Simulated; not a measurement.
## Ti4Zn3O3: geometry relaxation (part 1 of 3)

Ti4Zn3O3 (interface cell, 40 atoms in the cell), computed with DFT PBE, scalar-relativistic, plane waves, PAW, no spin polarisation.

The structure derives from an entry of the Crystallography Open Database. It belongs to a series of runs on one base structure; here: film shifted by (0.5, 0.5) in the plane.

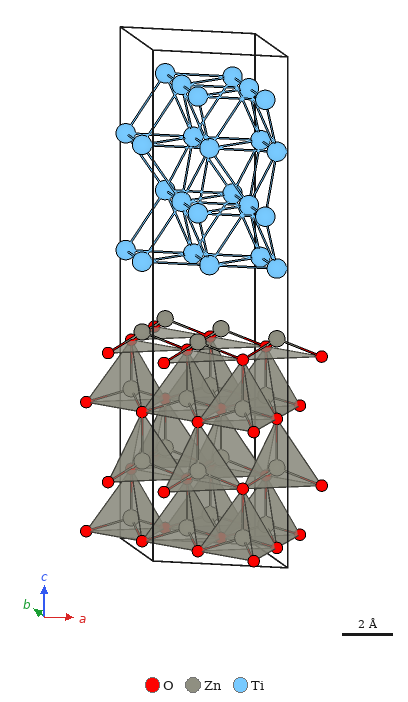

Fig. 1: The starting structure (polyhedral view of the cell of the calculation, seen slightly off an axis; polyhedra are completed across the faces of the cell).

## Key numbers

- outcome: converged
- electrons treated: 408
- free energy: −86633.8565 eV
- Fermi energy: 11.051 eV
- gap on the k-point mesh: none (metallic)
- final volume: 568.59 Å³
- largest force (length of the vector) at the end: 0.007 eV/Å
- hardware: 8 threads of AMD EPYC (Zen 5), 64 GiB of memory available, shared host
- wall time: 5.1 min (CPU time 38 min)
- peak memory: 6 GiB

## Input
```yaml
crystal:
  lattice:
    - [5.680217882, 0.0, 0.0]
    - [-2.840108941, 4.9192129848, 0.0]
    - [0.0, 0.0, 20.9569655006]
  atoms:
    - { symbol: O, position: [0.6666666667, 0.6666666667, 0.023858416] }
    - { symbol: O, position: [0.3333333333, 0.0, 0.023858416] }
    - { symbol: O, position: [0.0, 0.3333333333, 0.023858416] }
    - { symbol: Zn, position: [0.3333333333, 0.3333333333, 0.054395658] }
    - { symbol: Zn, position: [0.0, 0.6666666667, 0.054395658] }
    - { symbol: Zn, position: [0.6666666667, 0.0, 0.054395658] }
    - { symbol: O, position: [0.3333333333, 0.3333333333, 0.1501441242] }
    - { symbol: O, position: [0.0, 0.6666666667, 0.1501441242] }
    - { symbol: O, position: [0.6666666667, 0.0, 0.1501441242] }
    - { symbol: Zn, position: [0.6666666667, 0.6666666667, 0.1806813662] }
    - { symbol: Zn, position: [0.3333333333, 0.0, 0.1806813662] }
    - { symbol: Zn, position: [0.0, 0.3333333333, 0.1806813662] }
    - { symbol: O, position: [0.6666666667, 0.6666666667, 0.2764298324] }
    - { symbol: O, position: [0.3333333333, 0.0, 0.2764298324] }
    - { symbol: O, position: [0.0, 0.3333333333, 0.2764298324] }
    - { symbol: Zn, position: [0.3333333333, 0.3333333333, 0.3069670744] }
    - { symbol: Zn, position: [0.0, 0.6666666667, 0.3069670744] }
    - { symbol: Zn, position: [0.6666666667, 0.0, 0.3069670744] }
    - { symbol: O, position: [0.3333333333, 0.3333333333, 0.4027155406] }
    - { symbol: O, position: [0.0, 0.6666666667, 0.4027155406] }
    - { symbol: O, position: [0.6666666667, 0.0, 0.4027155406] }
    - { symbol: Zn, position: [0.6666666667, 0.6666666667, 0.4332527826] }
    - { symbol: Zn, position: [0.3333333333, 0.0, 0.4332527826] }
    - { symbol: Zn, position: [0.0, 0.3333333333, 0.4332527826] }
    - { symbol: Ti, position: [0.5, 0.8333333333, 0.5706772585] }
    - { symbol: Ti, position: [0.0, 0.8333333333, 0.5706772585] }
    - { symbol: Ti, position: [0.5, 1.3333333333, 0.5706772585] }
    - { symbol: Ti, position: [0.0, 1.3333333333, 0.5706772585] }
    - { symbol: Ti, position: [-0.1666666667, 1.0, 0.6849956838] }
    - { symbol: Ti, position: [0.3333333333, 1.0, 0.6849956838] }
    - { symbol: Ti, position: [-0.1666666667, 1.5, 0.6849956838] }
    - { symbol: Ti, position: [0.3333333333, 1.5, 0.6849956838] }
    - { symbol: Ti, position: [0.5, 0.8333333333, 0.799314109] }
    - { symbol: Ti, position: [0.0, 0.8333333333, 0.799314109] }
    - { symbol: Ti, position: [0.5, 1.3333333333, 0.799314109] }
    - { symbol: Ti, position: [0.0, 1.3333333333, 0.799314109] }
    - { symbol: Ti, position: [-0.1666666667, 1.0, 0.9136325343] }
    - { symbol: Ti, position: [0.3333333333, 1.0, 0.9136325343] }
    - { symbol: Ti, position: [-0.1666666667, 1.5, 0.9136325343] }
    - { symbol: Ti, position: [0.3333333333, 1.5, 0.9136325343] }
basis:
  ecutwfc: 420
kpoints:
  mp_grid: { grid: [6, 6, 2] }
hamiltonian:
  xc: pbe
scf:
  occupations: { method: gaussian, width: 0.1 }
output:
  forces: true
  stress: true
  eigenvalues: true
  populations: true
  write_density: true
  write_potential: true
  elf: true
  volumetric_format: npy
relax:
  adjacent_minimum: "off"
  f_tol: 0.02
  max_steps: 70
  cell: { fix: [a, b, gamma, alpha, beta], stress_tol: 0.15 }
```

Run as:
```bash
dft run input.yaml --threads 8 --pin off --max-ram 20480MiB --backend cpu --events-out ev --progress --plain --runs-dir out
```

## Log
```
Engine: dft, x86_64-unknown-linux-gnu
Pseudopotentials: kind: paw
Pseudopotential: O, paw, valence charge 6, recommended cutoff 420 eV (normal), O.paw
Pseudopotential: Zn, paw, valence charge 12, recommended cutoff 420 eV (normal), Zn.paw
Pseudopotential: Ti, paw, valence charge 12, recommended cutoff 420 eV (normal), Ti.paw
Functional definition: PBE
  parameter kappa = 0.804
  parameter beta = 0.06672455060314922
  exchange = pbe_x(kappa = kappa, mu = beta*pi^2/3)
  correlation = pbe_c(beta = beta)
Crystal: 40 atoms, lattice volume = 585.584 Å³
Basis set: ecut = 420 eV, 11495 PW (Γ), exchange–correlation on 80×80×288 points (8 copies of the dense FFT grid, shifted against one another)
Bands: 245, of which v1, the nominal top of the filled ones, is band 204 counted from 1 (203 counted from 0)
Symmetry: 3 space group operations
Space group: P3 (ITA 143), of the structure as read, at distance tolerance 8.4e-5 Å
k-points: 16 of 72 (time reversal used)
Non-local potential: O, projectors of the file, l = 0: 2, l = 1: 2, l = 2: 1
Non-local potential: Zn, projectors of the file, l = 0: 2, l = 1: 2, l = 2: 3, l = 3: 1
Non-local potential: Ti, projectors of the file, l = 0: 3, l = 1: 2, l = 2: 3, l = 3: 1
PAW form: soft (Blöchl's): semilocal exchange-correlation on the pseudo side does not see the compensation charge
PAW one-centre angular grid: O, 110 points (default); XC on 64 Gauss nodes
PAW one-centre angular grid: Zn, 590 points (default); XC on 64 Gauss nodes
PAW one-centre angular grid: Ti, 590 points (default); XC on 64 Gauss nodes
Initial density: superposition of atomic densities (neutral atoms: chi_scale 0, normalization atom), corrected by the library's trained network
Initial wavefunctions: pseudopotential atomic-orbital guess
Functional: x = pbe(κ = 0.804, μ = 0.2195149727645171), c = pbe(β = 0.06672455060314922)
SCF iter   1: F=—  HF=-86631.535388 eV  |F-HF|=—  |Δ(HF+E_count)|=         —  Δρ=9.89e-3  dr2=6.49e0  ethr=1.77e-3  ⟨swp⟩=4.7  Hψ=14956  notcnv=0
preconditioner: auto → LDOS  [metal: Δε(μ)=0.007 eV  Ē_g=6.992 eV  σ=0.100 eV  W_gap=0.04  n_scr=166 (ndim 8)  ℏωp=25.7 eV  f_vac=0.013  D(μ)=28.27/eV (n_scr^D=252)  β→1.0]
SCF iter   2: F=—  HF=-86631.440790 eV  |F-HF|=—  |Δ(HF+E_count)|=   9.46e-2  Δρ=5.27e-3  dr2=5.20e-1  ethr=1.59e-3  ⟨swp⟩=1.0  Hψ=4512  notcnv=0  defer=40
SCF iter   3: F=—  HF=-86631.397067 eV  |F-HF|=—  |Δ(HF+E_count)|=   4.37e-2  Δρ=2.72e-3  dr2=9.14e-2  ethr=1.27e-4  ⟨swp⟩=2.0  Hψ=5732  notcnv=0  defer=237
SCF iter   4: F=—  HF=-86631.388295 eV  |F-HF|=—  |Δ(HF+E_count)|=   8.77e-3  Δρ=9.02e-4  dr2=9.30e-3  ethr=2.24e-5  ⟨swp⟩=2.0  Hψ=6320  notcnv=0  defer=14
SCF iter   5: F=—  HF=-86631.387462 eV  |F-HF|=—  |Δ(HF+E_count)|=   8.32e-4  Δρ=2.60e-4  dr2=1.05e-3  ethr=2.28e-6  ⟨swp⟩=2.0  Hψ=5432  notcnv=0  defer=14
SCF iter   6: F=—  HF=-86631.387466 eV  |F-HF|=—  |Δ(HF+E_count)|=   3.52e-6  Δρ=1.43e-4  dr2=3.19e-4  ethr=2.58e-7  ⟨swp⟩=2.0  Hψ=5346  notcnv=0  defer=14
SCF iter   7: F=—  HF=-86631.387479 eV  |F-HF|=—  |Δ(HF+E_count)|=   1.29e-5  Δρ=6.15e-5  dr2=5.57e-5  ethr=7.82e-8  ⟨swp⟩=2.0  Hψ=5356  notcnv=0  defer=14
SCF iter   8: F=—  HF=-86631.387873 eV  |F-HF|=—  |Δ(HF+E_count)|=   3.95e-4  Δρ=2.45e-5  dr2=7.65e-6  ethr=1.37e-8  ⟨swp⟩=2.2  Hψ=6260  notcnv=0  defer=14
SCF iter   9: F=—  HF=-86631.387873 eV  |F-HF|=—  |Δ(HF+E_count)|=   1.39e-8  Δρ=1.05e-5  dr2=1.22e-6  ethr=1.87e-9  ⟨swp⟩=2.0  Hψ=5002  notcnv=0  defer=14
SCF iter  10: F=—  HF=-86631.387873 eV  |F-HF|=—  |Δ(HF+E_count)|=   1.46e-8  Δρ=4.55e-6  dr2=1.53e-7  ethr=2.99e-10  ⟨swp⟩=2.0  Hψ=5646  notcnv=0  defer=14
SCF iter  11: F=-86631.387873 eV  HF=-86631.387873 eV  |F-HF|=1.87e-8  |Δ(HF+E_count)|=   2.44e-9  Δρ=1.92e-6  dr2=2.85e-8  ethr=2.45e-11  ⟨swp⟩=14.4  Hψ=28217  notcnv=0
SCF 1 converged in 11 iterations: F = -86631.387873 eV  dr2 = 2.85e-8
  greatest PAW one-centre occupation: 0.999 electrons in one spin orbital (limit 2), on the Ti atom at site 29 (counted from 0), in its partial waves of l = 0
relax step   1: F+E_penalty+E_count = -86631.38787335 eV  Δ(F+E_penalty+E_count) = +0.000e0 eV  max|allowed force component| = 1.670e0 eV/Å  Δτ_max = 0.0000 Å  P = -0.386 GPa  Ω = 585.584 Å³  fix = [a, b, alpha, beta, gamma]  reactions: a +1.284, b +1.284 GPa  (11 SCF iters, dr2 threshold 1.00e-7 eV, accepted)
Crystal: 40 atoms, lattice volume = 568.247 Å³
Basis set: ecut = 420 eV, 11179 PW (Γ), exchange–correlation on 80×80×288 points (8 copies of the dense FFT grid, shifted against one another)
Initial density: handed on by an earlier stage of this run
Initial wavefunctions: those handed on with the density
SCF iter   1: F=—  HF=-86634.728974 eV  |F-HF|=—  |Δ(HF+E_count)|=         —  Δρ=3.69e-2  dr2=1.42e2  ethr=3.10e-3  ⟨swp⟩=12.0  Hψ=20118  notcnv=0
preconditioner: auto → LDOS  [metal: Δε(μ)=0.014 eV  Ē_g=6.816 eV  σ=0.100 eV  W_gap=0.08  n_scr=178 (ndim 8)  ℏωp=26.1 eV  f_vac=0.014  D(μ)=26.99/eV (n_scr^D=252)  β→1.0]
SCF iter   2: F=—  HF=-86633.338736 eV  |F-HF|=—  |Δ(HF+E_count)|=    1.39e0  Δρ=1.49e-2  dr2=9.77e0  ethr=3.10e-3  ⟨swp⟩=2.6  Hψ=6602  notcnv=0  defer=428
SCF iter   3: F=—  HF=-86632.896932 eV  |F-HF|=—  |Δ(HF+E_count)|=   4.42e-1  Δρ=5.73e-3  dr2=7.19e-1  ethr=2.39e-3  ⟨swp⟩=2.0  Hψ=4691  notcnv=0  defer=259
SCF iter   4: F=—  HF=-86632.868402 eV  |F-HF|=—  |Δ(HF+E_count)|=   2.85e-2  Δρ=3.17e-3  dr2=1.52e-1  ethr=1.76e-4  ⟨swp⟩=2.0  Hψ=5585  notcnv=0  defer=407
SCF iter   5: F=—  HF=-86632.850281 eV  |F-HF|=—  |Δ(HF+E_count)|=   1.81e-2  Δρ=8.28e-4  dr2=9.91e-3  ethr=3.72e-5  ⟨swp⟩=2.0  Hψ=5519  notcnv=0  defer=407
SCF iter   6: F=—  HF=-86632.850271 eV  |F-HF|=—  |Δ(HF+E_count)|=   9.15e-6  Δρ=3.26e-4  dr2=1.32e-3  ethr=2.43e-6  ⟨swp⟩=1.5  Hψ=4481  notcnv=0  defer=407
SCF iter   7: F=—  HF=-86632.850940 eV  |F-HF|=—  |Δ(HF+E_count)|=   6.69e-4  Δρ=1.92e-4  dr2=2.92e-4  ethr=3.22e-7  ⟨swp⟩=2.0  Hψ=5671  notcnv=0  defer=407
SCF iter   8: F=—  HF=-86632.850920 eV  |F-HF|=—  |Δ(HF+E_count)|=   2.05e-5  Δρ=9.19e-5  dr2=7.33e-5  ethr=7.16e-8  ⟨swp⟩=2.0  Hψ=5474  notcnv=0  defer=407
SCF iter   9: F=—  HF=-86632.850920 eV  |F-HF|=—  |Δ(HF+E_count)|=   1.57e-7  Δρ=4.24e-5  dr2=1.63e-5  ethr=1.80e-8  ⟨swp⟩=2.0  Hψ=5669  notcnv=0  defer=407
SCF iter  10: F=—  HF=-86632.850920 eV  |F-HF|=—  |Δ(HF+E_count)|=   1.48e-7  Δρ=2.49e-5  dr2=5.34e-6  ethr=9.80e-10  ⟨swp⟩=19.4  Hψ=44710  notcnv=0
SCF iter  11: F=-86632.850919 eV  HF=-86632.850920 eV  |F-HF|=5.44e-7  |Δ(HF+E_count)|=   3.58e-7  Δρ=8.82e-6  dr2=7.15e-7  ethr=9.80e-10  ⟨swp⟩=11.2  Hψ=34774  notcnv=0
SCF 2 converged in 11 iterations: F = -86632.850919 eV  dr2 = 7.15e-7
[... from here on the iterations of each SCF are left out, up to the last one ...]
relax step   2: F+E_penalty+E_count = -86632.85091916 eV  Δ(F+E_penalty+E_count) = -1.463e0 eV  max|allowed force component| = 1.406e0 eV/Å  Δτ_max = 0.1969 Å  P = +1.536 GPa  Ω = 568.247 Å³  energy of the carried Pulay correction = +3.925e-2 eV  fix = [a, b, alpha, beta, gamma]  reactions: a +2.859, b +2.859 GPa  (11 SCF iters, dr2 threshold 4.00e-6 eV, accepted)
[... from here on the SCF iterations and repeated set-up lines of each step are left out, up to the last step ...]
SCF 3 converged in 9 iterations: F = -86633.437286 eV  dr2 = 3.03e-6
relax step   3: F+E_penalty+E_count = -86633.43728566 eV  Δ(F+E_penalty+E_count) = -5.864e-1 eV  max|allowed force component| = 2.058e0 eV/Å  Δτ_max = 0.1945 Å  P = +2.769 GPa  Ω = 563.049 Å³  energy of the carried Pulay correction = +5.125e-2 eV  fix = [a, b, alpha, beta, gamma]  reactions: a +3.385, b +3.385 GPa  (9 SCF iters, dr2 threshold 4.00e-6 eV, accepted)
SCF 4 converged in 9 iterations: F = -86633.808453 eV  dr2 = 1.84e-6
relax step   4: F+E_penalty+E_count = -86633.80845310 eV  Δ(F+E_penalty+E_count) = -3.712e-1 eV  max|allowed force component| = 2.885e-1 eV/Å  Δτ_max = 0.1957 Å  P = +2.273 GPa  Ω = 563.955 Å³  energy of the carried Pulay correction = +4.915e-2 eV  fix = [a, b, alpha, beta, gamma]  reactions: a +2.805, b +2.805 GPa  (9 SCF iters, dr2 threshold 4.00e-6 eV, accepted)
SCF 5 converged in 10 iterations: F = -86633.728242 eV  dr2 = 6.71e-7
relax step   5: F+E_penalty+E_count = -86633.72824233 eV  Δ(F+E_penalty+E_count) = +8.021e-2 eV  max|allowed force component| = 6.231e-1 eV/Å  Δτ_max = 0.1987 Å  P = +1.213 GPa  Ω = 570.799 Å³  energy of the carried Pulay correction = +3.340e-2 eV  fix = [a, b, alpha, beta, gamma]  (10 SCF iters, dr2 threshold 4.00e-6 eV, rejected (line search))
SCF 6 converged in 13 iterations: F = -86633.866073 eV  dr2 = 5.64e-10
relax step   6: F+E_penalty+E_count = -86633.86607300 eV  Δ(F+E_penalty+E_count) = -5.762e-2 eV  max|allowed force component| = 1.183e-1 eV/Å  Δτ_max = 0.0918 Å  P = +0.872 GPa  Ω = 570.426 Å³  energy of the carried Pulay correction = +3.425e-2 eV  fix = [a, b, alpha, beta, gamma]  reactions: a +1.663, b +1.663 GPa  (13 SCF iters, accepted)
SCF 7 converged in 9 iterations: F = -86633.878882 eV  dr2 = 2.00e-7
relax step   7: F+E_penalty+E_count = -86633.87888207 eV  Δ(F+E_penalty+E_count) = -1.281e-2 eV  max|allowed force component| = 1.687e-1 eV/Å  Δτ_max = 0.0472 Å  P = +1.203 GPa  Ω = 568.731 Å³  energy of the carried Pulay correction = +3.814e-2 eV  fix = [a, b, alpha, beta, gamma]  reactions: a +1.746, b +1.746 GPa  (9 SCF iters, dr2 threshold 1.26e-6 eV, accepted)
SCF 8 converged in 8 iterations: F = -86633.884722 eV  dr2 = 3.29e-7
relax step   8: F+E_penalty+E_count = -86633.88472243 eV  Δ(F+E_penalty+E_count) = -5.840e-3 eV  max|allowed force component| = 2.396e-2 eV/Å  Δτ_max = 0.0281 Å  P = +1.172 GPa  Ω = 569.004 Å³  energy of the carried Pulay correction = +3.751e-2 eV  fix = [a, b, alpha, beta, gamma]  reactions: a +1.757, b +1.757 GPa  (8 SCF iters, dr2 threshold 1.78e-6 eV, accepted)
SCF 9 converged in 8 iterations: F = -86633.884908 eV  dr2 = 1.57e-8
relax step   9: F+E_penalty+E_count = -86633.88490816 eV  Δ(F+E_penalty+E_count) = -1.857e-4 eV  max|allowed force component| = 1.198e-2 eV/Å  Δτ_max = 0.0057 Å  P = +1.171 GPa  Ω = 569.010 Å³  energy of the carried Pulay correction = +3.750e-2 eV  fix = [a, b, alpha, beta, gamma]  reactions: a +1.760, b +1.760 GPa  (8 SCF iters, dr2 threshold 3.59e-8 eV, accepted)
SCF 10 converged in 7 iterations: F = -86633.856285 eV  dr2 = 1.54e-9
relax step  10: F+E_penalty+E_count = -86633.85628518 eV  Δ(F+E_penalty+E_count) = +2.862e-2 eV  max|allowed force component| = 1.188e-2 eV/Å  Δτ_max = 0.0000 Å  P = +1.087 GPa  Ω = 569.010 Å³  fix = [a, b, alpha, beta, gamma]  reactions: a +1.705, b +1.705 GPa  stress off target by 1.51e-1 GPa on what of the cell is left free  SCF on the basis re-selected at this cell (its energy is not comparable with the rows above)  (7 SCF iters)
SCF 11 converged in 9 iterations: F = -86633.857438 eV  dr2 = 9.27e-9
relax step  11: F+E_penalty+E_count = -86633.85743759 eV  Δ(F+E_penalty+E_count) = -1.152e-3 eV  max|allowed force component| = 3.324e-2 eV/Å  Δτ_max = 0.0079 Å  P = +1.178 GPa  Ω = 568.517 Å³  energy of the carried Pulay correction = +1.065e-3 eV  fix = [a, b, alpha, beta, gamma]  reactions: a +1.764, b +1.764 GPa  (9 SCF iters, dr2 threshold 5.68e-8 eV, accepted)
SCF 12 converged in 7 iterations: F = -86633.857429 eV  dr2 = 4.19e-8
relax step  12: F+E_penalty+E_count = -86633.85742884 eV  Δ(F+E_penalty+E_count) = +8.751e-6 eV  max|allowed force component| = 7.103e-3 eV/Å  Δτ_max = 0.0054 Å  P = +1.177 GPa  Ω = 568.587 Å³  energy of the carried Pulay correction = +9.155e-4 eV  fix = [a, b, alpha, beta, gamma]  reactions: a +1.765, b +1.765 GPa  (7 SCF iters, dr2 threshold 6.91e-8 eV, accepted)
iter 1 solved again at ethr=1.65e-6 eV; its pass at ethr=3.10e-3 eV (dr2=6.72e-3 eV) is discarded
SCF iter   1: F=—  HF=-86633.855918 eV  |F-HF|=—  |Δ(HF+E_count)|=         —  Δρ=8.86e-6  dr2=1.74e-7  ethr=1.65e-6  ⟨swp⟩=2.8  Hψ=24443  notcnv=0
eigensolver tolerance schedule: the retry pair's looser diagonalisation over-reported the residual by 38601.71 of it (diagonalisation noise at an unbounded share of the residual, at the tolerance the schedule requests for it); recorded, not acted on — ethr = c·dr2/N_el stays at c = 1.0e-1
preconditioner: auto → LDOS  [metal: Δε(μ)=0.020 eV  Ē_g=7.378 eV  σ=0.100 eV  W_gap=0.12  n_scr=178 (ndim 8)  ℏωp=26.1 eV  f_vac=0.012  D(μ)=25.16/eV (n_scr^D=228)  β→1.0]
SCF iter   2: F=—  HF=-86633.856460 eV  |F-HF|=—  |Δ(HF+E_count)|=   5.42e-4  Δρ=8.52e-6  dr2=2.25e-7  ethr=4.27e-11  ⟨swp⟩=3.9  Hψ=11731  notcnv=0
SCF iter   3: F=—  HF=-86633.856460 eV  |F-HF|=—  |Δ(HF+E_count)|=   1.26e-8  Δρ=3.99e-6  dr2=4.65e-8  ethr=4.27e-11  ⟨swp⟩=2.0  Hψ=6063  notcnv=0
SCF iter   4: F=—  HF=-86633.856460 eV  |F-HF|=—  |Δ(HF+E_count)|=  2.47e-10  Δρ=2.31e-6  dr2=1.45e-8  ethr=1.14e-11  ⟨swp⟩=2.0  Hψ=5874  notcnv=0
SCF iter   5: F=—  HF=-86633.856460 eV  |F-HF|=—  |Δ(HF+E_count)|=   3.75e-9  Δρ=8.88e-7  dr2=3.85e-9  ethr=3.54e-12  ⟨swp⟩=2.0  Hψ=5846  notcnv=0
SCF iter   6: F=-86633.856460 eV  HF=-86633.856460 eV  |F-HF|=1.02e-10  |Δ(HF+E_count)|=   1.03e-9  Δρ=3.54e-7  dr2=3.71e-10  ethr=1.00e-12  ⟨swp⟩=9.1  Hψ=23471  notcnv=0
SCF 13 converged in 6 iterations: F = -86633.856460 eV  dr2 = 3.71e-10
relax step  13: F+E_penalty+E_count = -86633.85646040 eV  Δ(F+E_penalty+E_count) = +9.684e-4 eV  max|allowed force component| = 7.153e-3 eV/Å  Δτ_max = 0.0000 Å  P = +1.176 GPa  Ω = 568.587 Å³  fix = [a, b, alpha, beta, gamma]  reactions: a +1.765, b +1.765 GPa  stress off target by 7.96e-4 GPa on what of the cell is left free  SCF on the basis re-selected at this cell (its energy is not comparable with the rows above)  (6 SCF iters)
```

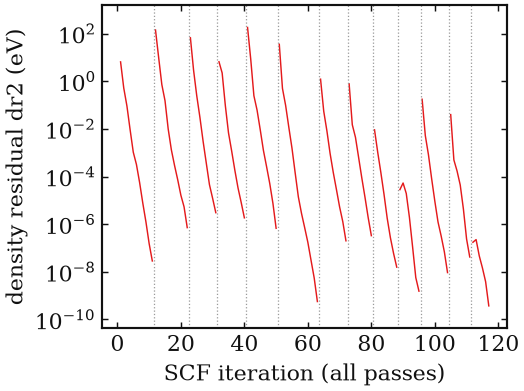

Fig. 2: Convergence of the self-consistent field: density residual dr2 against the SCF iteration. The dotted lines part the SCF passes of the relaxation: geometry steps, rejected trials and re-solves on a re-selected basis. The 13 passes take 6 to 13 iterations each, 117 in all.

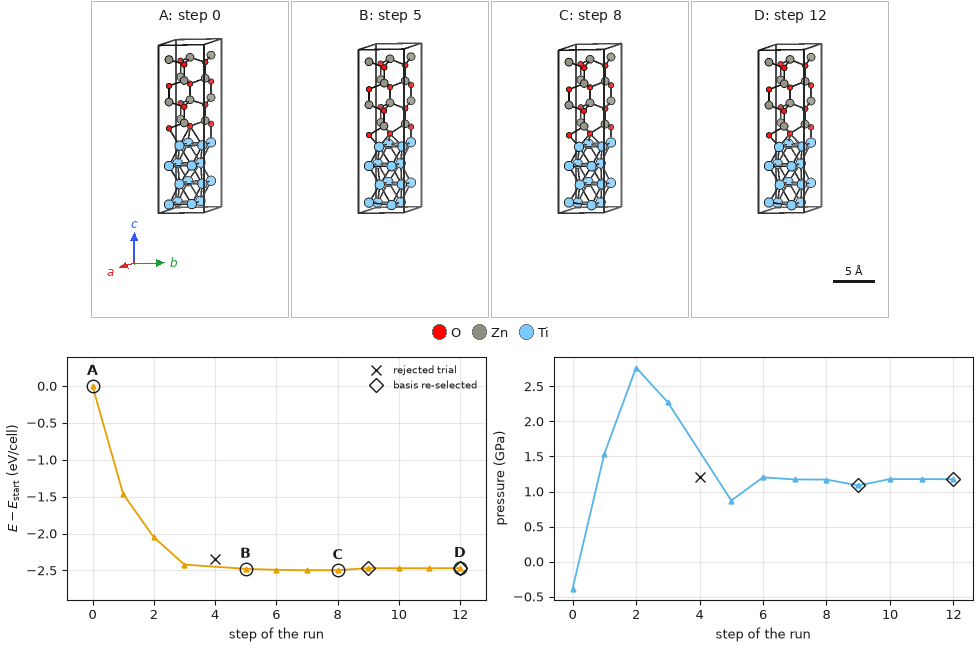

Fig. 3: Frames of the relaxation (ball-and-stick view of the cell of the calculation (origin shifted), seen slightly off an axis) above the curves, on which the letters mark them (the first geometry is step 0 here and step 1 in the log).
